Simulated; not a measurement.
# A workflow on LiH (SMILES [LiH])

We compute a geometry optimisation (singlet LiH, revPBE/pcseg-1), then vibrational wavenumbers (singlet LiH, revPBE/pcseg-1), then a single-point energy (singlet LiH, MP2/def2-mTZVP), then a single-point energy (doublet LiH+, UMP2/def2-mTZVP), then a structure relaxation (doublet LiH+, U-revPBE/pcseg-1) of HLi. 

The calculation is run with an electronic-structure code.

1 further run of the same task is left out (set aside as unsound or not needed).

**What was measured.**

Huber and Herzberg, Constants of Diatomic Molecules quotes, for the gas: bond length 1.5957 Å; harmonic wavenumber 1405.65 cm⁻¹.

The results are compared with them further down.

**1. The system as given**

The species is LiH (2 atoms), meant as a singlet with charge 0. SMILES: `[LiH]`. All atoms were displaced at random from a relaxed shape. The run starts from this shape.

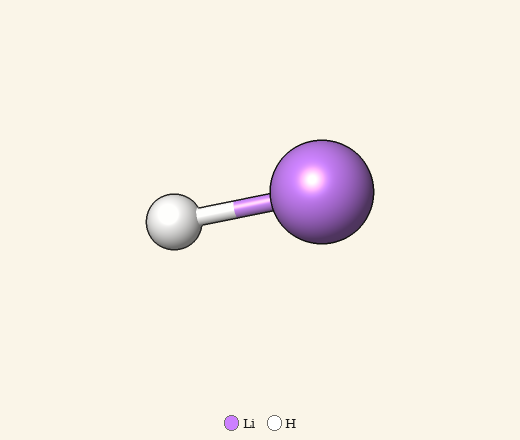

The structure, seen from a chosen angle (lithium purple, hydrogen white).

**2. A structure relaxation at revPBE/pcseg-1 (run 1)**

File job.yaml:

```yaml
crystal:
  periodic: [false, false, false]
  atoms:
    - {symbol: Li, position_ang: [-0.223117, 0.037007, 0.014485]}
    - {symbol: H, position_ang: [-0.039309, -0.072131, 1.656360]}
basis:
  gaussian:
    orbitals: pcseg-1.json
hamiltonian:
  xc: {name: revPBE}
relax: {}
```

The basis set pcseg-1 is read from a file made from the Basis Set Exchange's data (not shown).

The run is started by

```
$ dft run job.yaml --threads 1 --pin off --max-ram 2610MiB --events-out events.jsonl --progress --plain --runs-dir runs
```

What it wrote:

```text
Warning: RAYON_NUM_THREADS=1 ignored (pool sized by the plan → 1); use --threads N
The last accepted step is kept in runs//last_step.txt (removed where the run ends without a failure and the disk answers)
Functional definition: revPBE
  name "revPBE"
  parameter kappa = 1.245
  parameter beta = 0.06672455060314922
  exchange = pbe_x(kappa = kappa, mu = beta*pi^2/3)
  correlation = pbe_c(beta = beta)
183 factors; integrals over basis functions are off by at most 6.0e-4 eV
mean field evaluation 1: about -218.1474 eV, gradient 1.6e1 eV
mean field evaluation 2: about -214.0236 eV, gradient 2.1e1 eV
mean field evaluation 4: about -219.6053 eV, gradient 4.7e-1 eV
mean field evaluation 8: about -219.6064 eV, gradient 1.8e-4 eV
mean field -219.60638132 eV, -8.0703856588 hartree, gradient 2.1e-5 eV, S^2 0.000000; 0 other end points of the search recorded, 0 dependent functions left out
the calculation of the forces begins
reference -219.60644470 eV, -8.0703879883 hartree; 2, 2 occupied and 12, 12 virtual orbitals, 183 factors
relax step   1: F+E_penalty+E_count = -219.60638132 eV  Δ(F+E_penalty+E_count) = +0.000e0 eV  max|allowed force component| = 2.271e-1 eV/Å  Δτ_max = 0.0000 Å  (19 SCF iters, accepted)
these checks for a lower state are left out or cut short: starts, cluster_reference, orbital_swaps, neighbouring_geometries, increment
183 factors; integrals over basis functions are off by at most 6.0e-4 eV
mean field evaluation 16: about -219.6111 eV, gradient 1.6e-5 eV
mean field -219.61109977 eV, -8.0705590588 hartree, gradient 2.0e-5 eV, S^2 0.000000; 0 other end points of the search recorded, 0 dependent functions left out
the calculation of the forces begins
reference -219.61116307 eV, -8.0705613849 hartree; 2, 2 occupied and 12, 12 virtual orbitals, 183 factors
relax step   2: F+E_penalty+E_count = -219.61109977 eV  Δ(F+E_penalty+E_count) = -4.718e-3 eV  max|allowed force component| = 1.824e-2 eV/Å  Δτ_max = 0.0217 Å  (17 SCF iters, accepted)
these checks for a lower state are left out or cut short: starts, cluster_reference, orbital_swaps, neighbouring_geometries, increment
183 factors; integrals over basis functions are off by at most 6.0e-4 eV
mean field -219.61112740 eV, -8.0705600741 hartree, gradient 2.2e-5 eV, S^2 0.000000; 0 other end points of the search recorded, 0 dependent functions left out
the calculation of the forces begins
reference -219.61119070 eV, -8.0705624006 hartree; 2, 2 occupied and 12, 12 virtual orbitals, 183 factors
relax step   3: F+E_penalty+E_count = -219.61112740 eV  Δ(F+E_penalty+E_count) = -2.763e-5 eV  max|allowed force component| = 4.285e-4 eV/Å  Δτ_max = 0.0015 Å  (13 SCF iters, accepted)
183 factors; integrals over basis functions are off by at most 6.0e-4 eV
mean field evaluation 32: about -219.6111 eV, gradient 5.3e-3 eV
mean field -219.61112740 eV, -8.0705600741 hartree, gradient 2.2e-5 eV, S^2 0.000000; 1 other end points of the search recorded, 0 dependent functions left out
the calculation of the forces begins
reference -219.61119070 eV, -8.0705624006 hartree; 2, 2 occupied and 12, 12 virtual orbitals, 183 factors
Total energy: -219.61119070 eV, -8.0705624006 hartree
Atom 0 at    -0.220866     0.035671     0.034588 Å, force    -0.000048     0.000028    -0.000429 eV/Å
Atom 1 at    -0.041560    -0.070795     1.636257 Å, force     0.000048    -0.000028     0.000429 eV/Å
Dipole moment:    -0.129465     0.076871    -1.156457 e Å
```

Run time: 0.75 s. Hardware: 1 thread of Arm Neoverse V1, shared host.

Steps, from the record of the run:

| step | energy from the first frame kept (eV) | largest force (eV/Å) |
| --- | --- | --- |
| 1 | 0.0000 | 0.2290 |
| 2 | -0.0047 | 0.0184 |
| 3 | -0.0047 | 0.0004 |

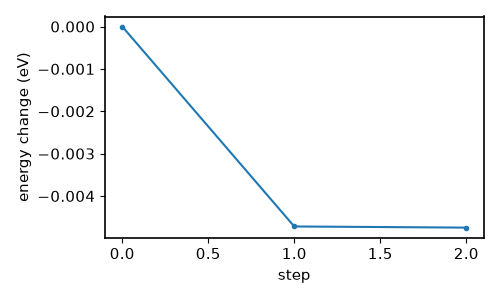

Energy along the run.

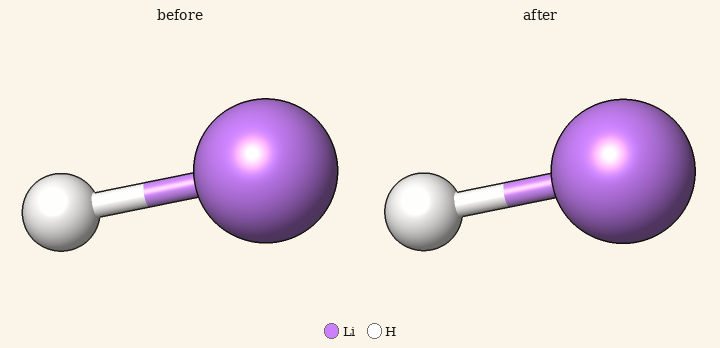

Before and after, at one scale.

After the run. Bond lengths: Li1–H2 1.615 Å.

**3. The harmonic vibrations at revPBE/pcseg-1 (run 2)**

File in.yaml:

```yaml
basis:
  gaussian:
    orbitals: pcseg-1.json
crystal:
  periodic: [false, false, false]
  atoms:
    - {symbol: Li, position_ang: [-0.220866, 0.035671, 0.034588]}
    - {symbol: H, position_ang: [-0.041560, -0.070795, 1.636257]}
total_charge: 0
magnetization:
  spin_polarized: false
  initial_magnetization: 0
hamiltonian:
  xc: {name: revPBE}
phonons:
  temperatures: {t_min: 298.15, t_max: 298.15, t_step: 1}
```

The basis set pcseg-1 is read from a file made from the Basis Set Exchange's data (not shown).

The run is started by

```
$ dft run in.yaml --threads 1 --pin off --max-ram 2610MiB --events-out events.jsonl --progress --plain --runs-dir runs
```

What it wrote:

```text
Warning: RAYON_NUM_THREADS=1 ignored (pool sized by the plan → 1); use --threads N
Functional definition: revPBE
  name "revPBE"
  parameter kappa = 1.245
  parameter beta = 0.06672455060314922
  exchange = pbe_x(kappa = kappa, mu = beta*pi^2/3)
  correlation = pbe_c(beta = beta)
183 factors; integrals over basis functions are off by at most 6.0e-4 eV
mean field evaluation 1: about -218.1549 eV, gradient 1.6e1 eV
mean field evaluation 2: about -214.3559 eV, gradient 2.1e1 eV
mean field evaluation 4: about -219.6104 eV, gradient 4.4e-1 eV
mean field evaluation 8: about -219.6111 eV, gradient 2.0e-4 eV
mean field -219.61112740 eV, -8.0705600741 hartree, gradient 1.0e-5 eV, S^2 0.000000; 0 other end points of the search recorded, 0 dependent functions left out
the calculation of the forces begins
reference -219.61119070 eV, -8.0705624006 hartree; 2, 2 occupied and 12, 12 virtual orbitals, 183 factors
these checks for a lower state are left out or cut short: stability, starts, cluster_reference, orbital_swaps, neighbouring_geometries, increment
183 factors; integrals over basis functions are off by at most 6.0e-4 eV
mean field evaluation 16: about -219.6111 eV, gradient 2.0e-5 eV
mean field -219.61112740 eV, -8.0705600742 hartree, gradient 1.0e-6 eV, S^2 0.000000; 0 other end points of the search recorded, 0 dependent functions left out
the calculation of the forces begins
reference -219.61119071 eV, -8.0705624006 hartree; 2, 2 occupied and 12, 12 virtual orbitals, 183 factors
these checks for a lower state are left out or cut short: stability, starts, cluster_reference, orbital_swaps, neighbouring_geometries, increment
183 factors; integrals over basis functions are off by at most 6.0e-4 eV
mean field -219.61112740 eV, -8.0705600742 hartree, gradient 1.0e-6 eV, S^2 0.000000; 0 other end points of the search recorded, 0 dependent functions left out
the calculation of the forces begins
reference -219.61119071 eV, -8.0705624006 hartree; 2, 2 occupied and 12, 12 virtual orbitals, 183 factors
these checks for a lower state are left out or cut short: stability, starts, cluster_reference, orbital_swaps, neighbouring_geometries, increment
183 factors; integrals over basis functions are off by at most 6.0e-4 eV
mean field evaluation 32: about -219.6111 eV, gradient 2.4e-6 eV
mean field -219.61112740 eV, -8.0705600742 hartree, gradient 1.0e-6 eV, S^2 0.000000; 0 other end points of the search recorded, 0 dependent functions left out
the calculation of the forces begins
reference -219.61119071 eV, -8.0705624006 hartree; 2, 2 occupied and 12, 12 virtual orbitals, 183 factors
these checks for a lower state are left out or cut short: stability, starts, cluster_reference, orbital_swaps, neighbouring_geometries, increment
183 factors; integrals over basis functions are off by at most 6.0e-4 eV
mean field -219.61112740 eV, -8.0705600742 hartree, gradient 1.0e-6 eV, S^2 0.000000; 0 other end points of the search recorded, 0 dependent functions left out
the calculation of the forces begins
reference -219.61119071 eV, -8.0705624006 hartree; 2, 2 occupied and 12, 12 virtual orbitals, 183 factors
these checks for a lower state are left out or cut short: stability, starts, cluster_reference, orbital_swaps, neighbouring_geometries, increment
183 factors; integrals over basis functions are off by at most 6.0e-4 eV
mean field -219.61110729 eV, -8.0705593350 hartree, gradient 2.6e-6 eV, S^2 0.000000; 0 other end points of the search recorded, 0 dependent functions left out
the calculation of the forces begins
reference -219.61117058 eV, -8.0705616612 hartree; 2, 2 occupied and 12, 12 virtual orbitals, 183 factors
these checks for a lower state are left out or cut short: stability, starts, cluster_reference, orbital_swaps, neighbouring_geometries, increment
183 factors; integrals over basis functions are off by at most 6.0e-4 eV
mean field -219.61110953 eV, -8.0705594176 hartree, gradient 1.0e-6 eV, S^2 0.000000; 0 other end points of the search recorded, 0 dependent functions left out
the calculation of the forces begins
reference -219.61117285 eV, -8.0705617444 hartree; 2, 2 occupied and 12, 12 virtual orbitals, 183 factors
these checks for a lower state are left out or cut short: stability, starts, cluster_reference, orbital_swaps, neighbouring_geometries, increment
183 factors; integrals over basis functions are off by at most 6.0e-4 eV
mean field -219.61112740 eV, -8.0705600742 hartree, gradient 1.0e-6 eV, S^2 0.000000; 0 other end points of the search recorded, 0 dependent functions left out
the calculation of the forces begins
reference -219.61119071 eV, -8.0705624006 hartree; 2, 2 occupied and 12, 12 virtual orbitals, 183 factors
these checks for a lower state are left out or cut short: stability, starts, cluster_reference, orbital_swaps, neighbouring_geometries, increment
183 factors; integrals over basis functions are off by at most 6.0e-4 eV
mean field evaluation 64: about -219.6111 eV, gradient 2.6e-6 eV
mean field -219.61112740 eV, -8.0705600742 hartree, gradient 1.0e-6 eV, S^2 0.000000; 0 other end points of the search recorded, 0 dependent functions left out
the calculation of the forces begins
reference -219.61119071 eV, -8.0705624006 hartree; 2, 2 occupied and 12, 12 virtual orbitals, 183 factors
these checks for a lower state are left out or cut short: stability, starts, cluster_reference, orbital_swaps, neighbouring_geometries, increment
183 factors; integrals over basis functions are off by at most 6.0e-4 eV
mean field -219.61112740 eV, -8.0705600742 hartree, gradient 1.0e-6 eV, S^2 0.000000; 0 other end points of the search recorded, 0 dependent functions left out
the calculation of the forces begins
reference -219.61119071 eV, -8.0705624006 hartree; 2, 2 occupied and 12, 12 virtual orbitals, 183 factors
these checks for a lower state are left out or cut short: stability, starts, cluster_reference, orbital_swaps, neighbouring_geometries, increment
183 factors; integrals over basis functions are off by at most 6.0e-4 eV
mean field -219.61112740 eV, -8.0705600742 hartree, gradient 1.0e-6 eV, S^2 0.000000; 0 other end points of the search recorded, 0 dependent functions left out
the calculation of the forces begins
reference -219.61119071 eV, -8.0705624006 hartree; 2, 2 occupied and 12, 12 virtual orbitals, 183 factors
these checks for a lower state are left out or cut short: stability, starts, cluster_reference, orbital_swaps, neighbouring_geometries, increment
183 factors; integrals over basis functions are off by at most 6.0e-4 eV
mean field -219.61110953 eV, -8.0705594176 hartree, gradient 1.0e-6 eV, S^2 0.000000; 0 other end points of the search recorded, 0 dependent functions left out
the calculation of the forces begins
reference -219.61117285 eV, -8.0705617444 hartree; 2, 2 occupied and 12, 12 virtual orbitals, 183 factors
these checks for a lower state are left out or cut short: stability, starts, cluster_reference, orbital_swaps, neighbouring_geometries, increment
183 factors; integrals over basis functions are off by at most 6.0e-4 eV
mean field evaluation 96: about -219.6111 eV, gradient 2.6e-6 eV
mean field -219.61110729 eV, -8.0705593350 hartree, gradient 2.6e-6 eV, S^2 0.000000; 0 other end points of the search recorded, 0 dependent functions left out
the calculation of the forces begins
reference -219.61117058 eV, -8.0705616612 hartree; 2, 2 occupied and 12, 12 virtual orbitals, 183 factors
Total energy: -219.61119070 eV, -8.0705624006 hartree
Atom 0 at    -0.220866     0.035671     0.034588 Å, force    -0.000048     0.000028    -0.000424 eV/Å
Atom 1 at    -0.041560    -0.070795     1.636257 Å, force     0.000048    -0.000028     0.000424 eV/Å
Dipole moment:    -0.129465     0.076872    -1.156456 e Å
Vibrations: 1370.14 cm⁻¹, zero-point energy 0.084938 eV
```

Run time: 1.6 s. Hardware: 1 thread of Arm Neoverse V1, shared host.

**4. A single-point energy at MP2/def2-mTZVP (run 3)**

File job.yaml:

```yaml
crystal:
  periodic: [false, false, false]
  atoms:
    - {symbol: Li, position_ang: [-0.220866, 0.035671, 0.034588]}
    - {symbol: H, position_ang: [-0.041560, -0.070795, 1.636257]}
basis:
  gaussian:
    orbitals: def2-mTZVP
correlation:
  method: mp2
output:
  orbitals: {seedname: orbitals}
```

The run is started by

```
$ dft run job.yaml --threads 1 --pin off --max-ram 2610MiB --events-out events.jsonl --progress --plain --runs-dir runs
```

What it wrote:

```text
Warning: RAYON_NUM_THREADS=1 ignored (pool sized by the plan → 1); use --threads N
Functional definition: HF
  name "HF"
  exchange = exact_x
  correlation = 0
138 factors; integrals over basis functions are off by at most 7.2e-5 eV
mean field evaluation 1: about -217.0721 eV, gradient 5.6e0 eV
mean field evaluation 2: about -217.0740 eV, gradient 5.6e0 eV
mean field evaluation 4: about -217.2455 eV, gradient 2.2e-1 eV
mean field evaluation 8: about -217.2463 eV, gradient 1.4e-6 eV
mean field -217.24628439 eV, -7.9836536965 hartree, gradient 7.0e-6 eV, S^2 0.000000; 0 other end points of the search recorded, 0 dependent functions left out
reference -217.24628439 eV, -7.9836536965 hartree; 2, 2 occupied and 9, 9 virtual orbitals, 138 factors
second order -0.70862514 eV of doubles, -0.00000000 eV of singles
Total energy: -217.95490953 eV, -8.0096951900 hartree
```

Wall time 0.06 s (1 thread of Arm Neoverse V1, shared host).

**5. The doublet cation: the energy at UMP2/def2-mTZVP (run 4)**

File in.yaml:

```yaml
crystal:
  periodic: [false, false, false]
  atoms:
    - {symbol: Li, position_ang: [-0.220866, 0.035671, 0.034588]}
    - {symbol: H, position_ang: [-0.041560, -0.070795, 1.636257]}
basis:
  gaussian:
    orbitals: def2-mTZVP
total_charge: 1
magnetization:
  spin_polarized: true
  initial_magnetization: 1
correlation:
  method: mp2
```

The run is started by

```
$ dft run in.yaml --threads 1 --pin off --max-ram 2610MiB --events-out events.jsonl --progress --plain --runs-dir runs
```

What it wrote:

```text
Warning: RAYON_NUM_THREADS=1 ignored (pool sized by the plan → 1); use --threads N
Functional definition: HF
  name "HF"
  exchange = exact_x
  correlation = 0
138 factors; integrals over basis functions are off by at most 7.2e-5 eV
mean field evaluation 1: about -210.0694 eV, gradient 3.2e0 eV
mean field evaluation 2: about -210.0705 eV, gradient 3.2e0 eV
mean field evaluation 4: about -210.2517 eV, gradient 8.9e-2 eV
mean field evaluation 8: about -210.2518 eV, gradient 2.3e-6 eV
mean field -210.25176367 eV, -7.7266098010 hartree, gradient 2.3e-6 eV, S^2 0.750002; 0 other end points of the search recorded, 0 dependent functions left out
reference -210.25176367 eV, -7.7266098010 hartree; 2, 1 occupied and 9, 10 virtual orbitals, 138 factors
second order -0.34782864 eV of doubles, -0.00000000 eV of singles
Total energy: -210.59959231 eV, -7.7393922680 hartree
```

Wall time 0.06 s (1 thread of Arm Neoverse V1, shared host).

[end of part 1 of 2]
